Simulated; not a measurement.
# TiO₂: band edges and thermopower

TiO₂ (space group Pbcn, No. 60); a = 4.538 Å, b = 5.495 Å and c = 4.879 Å. The bands were computed in the unnamed code with r²SCAN on 8 × 8 × 8 k-points. The Boltzmann equation is solved for rigid bands with a constant relaxation time τ. The cell was relaxed with PBEsol.

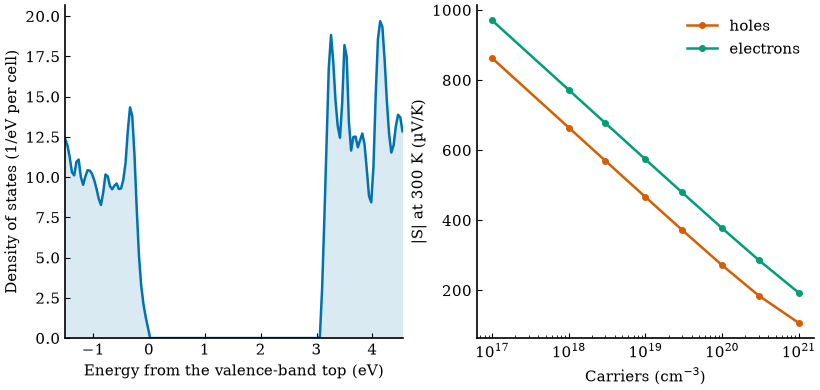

The computed gap is 3.07 eV; gaps from r²SCAN are as a rule too small. Within 0.3 eV of the edges of the gap the cell has 1.5 states below and 3.8 above, both spins counted. Where an edge holds more states, the same number of carriers leaves the Fermi level further out of the band, so |S| is larger for electrons: 377 against 271 µV/K for holes at 10²⁰ cm⁻³. This is not the usual form of TiO₂, which has the space group P4₂/mnm.

Measured cost of this study's runs, whether or not they are used above (unnamed code, r2SCAN, TiO2, 12 atoms, k-mesh 4×4×4, cutoff 600 eV), all on 4 threads of Arm Neoverse V1, shared host:

| run | dense mesh | runs | wall time |
| --- | --- | --- | --- |
| SCF | – | 1 | 12 s |
| SCF, dense-mesh levels and bands, from a saved state | 8×8×8 | 1 | 46 s |
| SCF and states at listed k-points, from a saved state | – | 3 | 15 to 61 s each |

Each time is that of one step. Some steps read the files of earlier runs, which need not all be listed here.
